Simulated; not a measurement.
# The substitutional impurity P_N in GaN (P6_3mc) at charge 0, part 2 of 2

Wanted: the geometry of P_N at charge 0 in GaN (P6_3mc), and the states that it brings. We take a cell of 72 host atoms with 1 N taken out and 1 P put in.

Plane-wave PAW DFT, r2SCAN; relaxation and single points of a defect supercell.

So far: The starting structure; Relaxation, r2SCAN.

## 3. Levels and charges at this geometry

Level of this step: plane-wave PAW DFT, r2SCAN; single point of a neutral defect supercell on the structure relaxed with r2SCAN; PAW set soft_1.

The relaxed structure is kept and the sampling changed to a 2×2×2 shifted mesh. This run also reports how far each state near the gap is spread.

The sampling is now a 2×2×2 shifted mesh.

Contents of q0.point/input.yaml:

```yaml
crystal:
  checkpoint: "../q0.relax.run"
  host: checkpoint
basis:
  ecutwfc: 500
  xc_grid: 2
hamiltonian:
  xc: r2scan
  pseudopotentials: { kind: paw, paw: { folder: soft_1 } }
kpoints:
  mp_grid: { grid: [2, 2, 2], shift: [0.5, 0.5, 0.5] }
scf:
  occupations: { method: fermi_dirac, width: 0.01 }
  max_iter: 60
output:
  forces: true
  eigenvalues: true
  charged_corrections:
    epsilon: [5.83, 5.83, 6.02]
    static_epsilon: [10.1, 10.1, 11.19]
    defect_position: [0.555556, 0.444444, 0.437947]
  eigenstates: { localisation: true }
  populations: true
  band_densities: [{ bands: [v1, v1] }, { bands: [c1, c1] }]
  write_density: true
  write_potential: true
  volumetric_format: npy
checkpoint:
  read: "../q0.relax.run"
  write: "../q0.point.run"
  compress: false
  write_wavefunctions: false
  write_every: 100000
```

Command:

```bash
> dft run input.yaml --threads 8 --pin off --max-ram 15073MiB --backend cpu --events-out ev --progress --plain --runs-dir out
```

Numbers of over 12 decimals in the logs are rounded to 6 here.

The log of the run:

```text
[...]
crystal.checkpoint: the structure is that of <dir>, a `relax` run, at its step 6: its result, under r2scan at a charge of 0 e; 72 atoms read, 0 with a starting moment; crystal.structure_sha256 for this input is
[...]
Crystal: 72 atoms, lattice volume = 818.845 Å³
Basis set: ecut = 500 eV, 20899 PW (Γ), exchange–correlation on 144×144×160 points (8 copies of the dense FFT grid, shifted against one another)
Bands: 396, of which v1, the nominal top of the filled ones, is band 324 counted from 1 (323 counted from 0)
Symmetry: 1 space group operations
[...]
k-points: 4 of 8 (time reversal used)
[...]
Stability of the state it starts from, as read at its close in the unpolarized treatment: not read negative (Ritz values of 1 − χ₀K, real part plus size of imaginary part, from 1.0 to 1.3, by its mixing steps under no symmetry)
[...]
SCF iter   7: F=-150721.867922 eV  HF=-150721.867922 eV  |F-HF|=3.36e-8  |Δ(HF+E_count)|=   4.14e-8  Δρ=3.36e-6  dr2=7.30e-8  dr2_τ=9.99e-9  ethr=1.54e-11  ⟨swp⟩=10.5  Hψ=12306  notcnv=0
SCF 1 converged in 7 iterations: F = -150721.867922 eV  dr2 = 7.30e-8
[...]
SCF converged after 7 iterations
Free energy (F): -150721.867922 eV
[...]
Internal energy: -150721.867922 eV  (E = F + TS)
E sigma→0 (E₀):  -150721.867922 eV
Fermi energy:    11.359829 eV
[...]
--- Forces (eV/Å), atoms counted from 1 ---
  atom   1  Ga    -0.01314450    -0.00977218     0.00380662
  atom   2  Ga     0.00209906    -0.01170620     0.00255746
  atom   3  N      0.00700889    -0.02374680    -0.00331363
  [... 7 atoms left out ...]
  atom  11  N      0.01811174     0.01137091    -0.00209871
  [... 14 atoms left out ...]
  atom  26  Ga     0.00352716    -0.00220524     0.00120003
  atom  27  N      0.01895411    -0.00090712    -0.00198081
  [... 5 atoms left out ...]
  atom  33  Ga    -0.00872225     0.00233068     0.00000445
  atom  34  Ga     0.00208471    -0.00287768     0.00161769
  atom  35  P      0.01290487    -0.00308068     0.00243294
  [... 1 atom left out ...]
  atom  37  Ga    -0.00578143     0.00119032     0.00841157
  [... 20 atoms left out ...]
  atom  58  Ga     0.00112906    -0.00509982     0.00278377
  atom  59  N      0.01096378    -0.01211446    -0.00142588
  [... 13 atoms left out ...]
  max |Σ_I F_I| component: 1.00e-2 eV/Å
--- Band table (eV) ---
[...]
[... further k-points left out ...]
--- Löwdin populations: 72 sites ---
  site symbol       q [e]
     0     Ga     12.1411
     1     Ga     12.1370
     2      N      5.8182
  [... 7 atoms left out ...]
    10      N      5.8180
  [... 14 atoms left out ...]
    25     Ga     12.3151
    26      N      5.8181
  [... 5 atoms left out ...]
    32     Ga     12.3054
    33     Ga     12.3154
    34      P      5.2146
  [... 1 atom left out ...]
    36     Ga     12.1400
  [... 20 atoms left out ...]
    57     Ga     12.3150
    58      N      5.8181
  [... 13 atoms left out ...]
  spilling = 0.001759 (of n_electrons = 648.000000)
--- Band densities, each state counted as filled ---
  window                                       electrons  max residual (eV)  cut levels
  bands: [v1, v1]                               2.000000             3.3e-9           0
  bands: [c1, c1]                               2.000000             3.6e-4           0
```

Run time: 1.7 min. Hardware: 8 threads of Arm Neoverse V1, shared host; peak memory 7.3 GiB.

Reading the cycles: dr2 is the Hartree energy of the density residual (eV), the measure of convergence; HF is the Harris–Foulkes estimate of the energy, which meets the free energy F at convergence.

Under r2SCAN at a 2×2×2 shifted mesh the largest force component on this structure is 0.03 eV/Å.

From eigenstates.tsv, first k-point; energies on the run's zero. The participation number counts the atoms that a state is spread over, of 72; bands count from 0.

| spin | band | energy (eV) | occupation | participation | largest share on | share |
| --- | --- | --- | --- | --- | --- | --- |
| both | 318 | 8.966 | 2.00 | 37.8 | N44 | 0.04 |
| both | 319 | 9.098 | 2.00 | 43.1 | N51 | 0.04 |
| both | 320 | 9.157 | 2.00 | 41.5 | N55 | 0.05 |
| both | 321 | 9.296 | 2.00 | 16.6 | P35 | 0.20 |
| both | 322 | 9.510 | 2.00 | 15.7 | P35 | 0.20 |
| both | 323 | 9.638 | 2.00 | 12.5 | P35 | 0.22 |
| both | 324 | 13.497 | 0.00 | 68.8 | N19 | 0.02 |
| both | 325 | 14.237 | 0.00 | 56.9 | Ga26 | 0.04 |
| both | 326 | 14.250 | 0.00 | 60.6 | N16 | 0.03 |
| both | 327 | 14.426 | 0.00 | 63.3 | P35 | 0.04 |
| both | 328 | 14.495 | 0.00 | 65.9 | Ga5 | 0.03 |

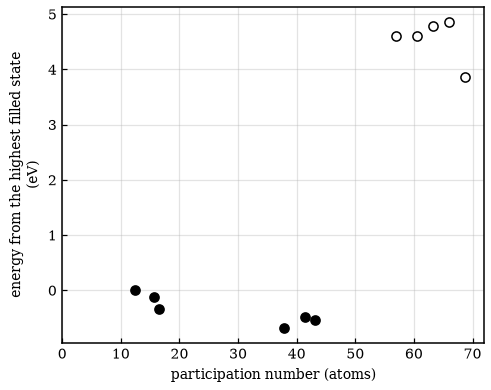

States next to the filling edge at the first k-point: energy against spread. Filled marks are occupied, open marks empty.

Under r2SCAN at the first k-point of a 2×2×2 shifted mesh, the highest filled state is spread over 12 of 72 atoms, and the lowest empty one, 3.86 eV above it, is spread over 69 of 72 atoms.

Löwdin populations of the atoms near the centre, and their excess over far atoms of the same element, which can also hold differences between inequivalent host sites (the log counts sites from 0):

| atom | distance from the centre (Å) | electrons | excess |
| --- | --- | --- | --- |
| P35 | 0.03 | 5.215 | - |
| Ga26 | 2.17 | 12.315 | 0.165 |
| Ga58 | 2.17 | 12.315 | 0.165 |
| Ga34 | 2.18 | 12.315 | 0.166 |
| Ga33 | 2.24 | 12.305 | 0.155 |
| Ga37 | 3.20 | 12.140 | -0.010 |
| N3 | 3.23 | 5.818 | -0.003 |
| N27 | 3.23 | 5.818 | -0.004 |

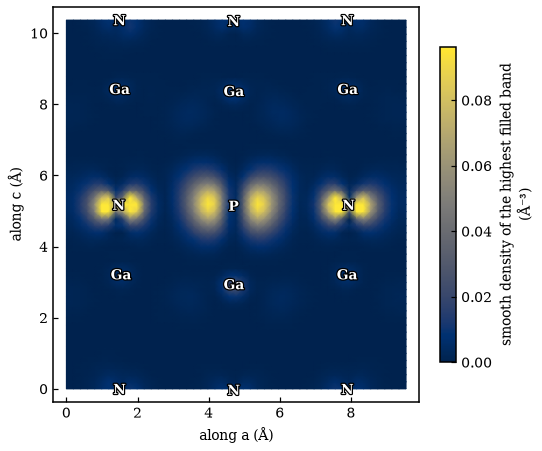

Smooth density of the highest filled band in the ac plane at fractional y = 0.444, through the centre, with atoms of Ga and N and P within 0.45 Å of it.

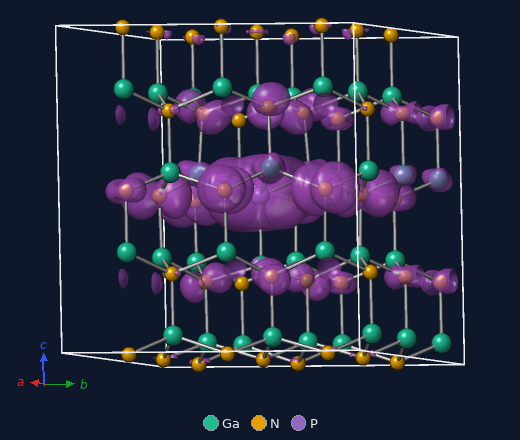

Surface of smooth density of the highest filled band = 0.008 Å⁻³, which holds about 70 % of the integral of its size.

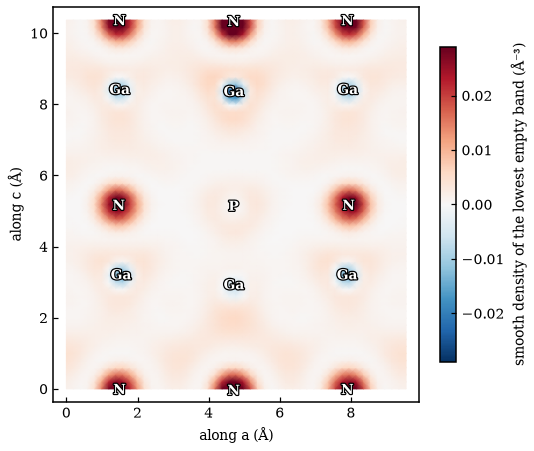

Smooth density of the lowest empty band in the ac plane at fractional y = 0.444, through the centre, with atoms of Ga and N and P within 0.45 Å of it.

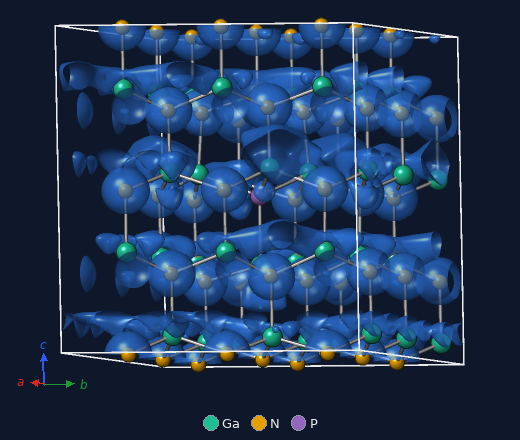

Surfaces of smooth density of the lowest empty band = ±0.0034 Å⁻³, which hold about 50 % of the integral of its size. The two colours are the two signs.

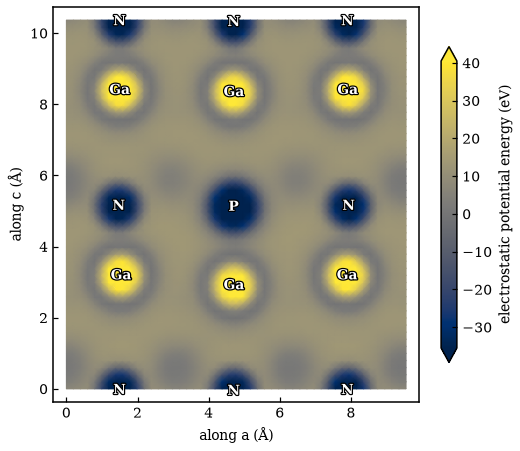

Electrostatic potential energy in the ac plane at fractional y = 0.444, through the centre, with atoms of Ga and N and P within 0.45 Å of it. With pseudopotentials it is smooth inside the atoms' cores, unlike the true potential.

From the caveats of place-levels on the r2SCAN run of this state at a 2×2×2 shifted mesh, each cut to its opening words:

- charge 0: its displacements don't fall off away from the defect: farther atoms stand 0.019 Å off the host's places

## 4. Results

```
charge                                                                 : 0
total moment                                                           : none, the run has no spin polarisation
energy gained in the first finished relaxation of this state as set up : 5.47 eV, from the randomly displaced start
largest displacement from the ideal sites                              : 0.28 Å
neighbours of P35                                                      : Ga 2.18, Ga 2.18, Ga 2.18, Ga 2.21, Ga 3.23, N 3.23, N 3.23, N 3.23, N 3.23, N 3.23, N 3.23, N 3.24, N 3.25, N 3.25 Å
move of P35 off its site                                               : 0.03 Å
highest filled state at the first k-point                              : spread over 12 of 72 atoms
lowest empty state at the first k-point                                : 3.86 eV above it, spread over 69 of 72 atoms
```

In words: At charge 0 the cell relaxes by 5.47 eV from its start (a figure that depends in part on that start) in its first finished relaxation; after the last one (r2SCAN) atoms stand up to 0.28 Å from the ideal sites; at the first k-point the highest filled state is spread over 12 of 72 atoms and the lowest empty one lies 3.86 eV above it. place-levels (r2SCAN) holds charge 0 at 0 μB, and puts (+1/0) at -0.05 eV (with band filling) and (0/−1) at 2.37 eV (with band filling) above the valence top, with a gap of 2.35 eV. The energy fell by 5.468 eV from the randomly displaced start; against the sites as typed, Ga33 ends farthest off, by 0.28 Å, once the mean shift is taken out. Keep in mind: r2SCAN makes the gap too small and tends to spread out bound carriers.

[Logs are printed without paths, hosts, clocks, repeated set-up lines and the standing remarks that a program may print on its own settings, such as how far it seeks lower states.]

[Hosts, paths, dates, database ids (printed as entryN), source tags and the programs' standing remarks are cut or masked in the printed files.]

[A defect's name tells the site on which it was built; relaxed atoms can leave that site.]

[For some hosts the program warned that the k-mesh of the response run may be too coarse for force constants and the static dielectric constant; such warnings are not shown here.]
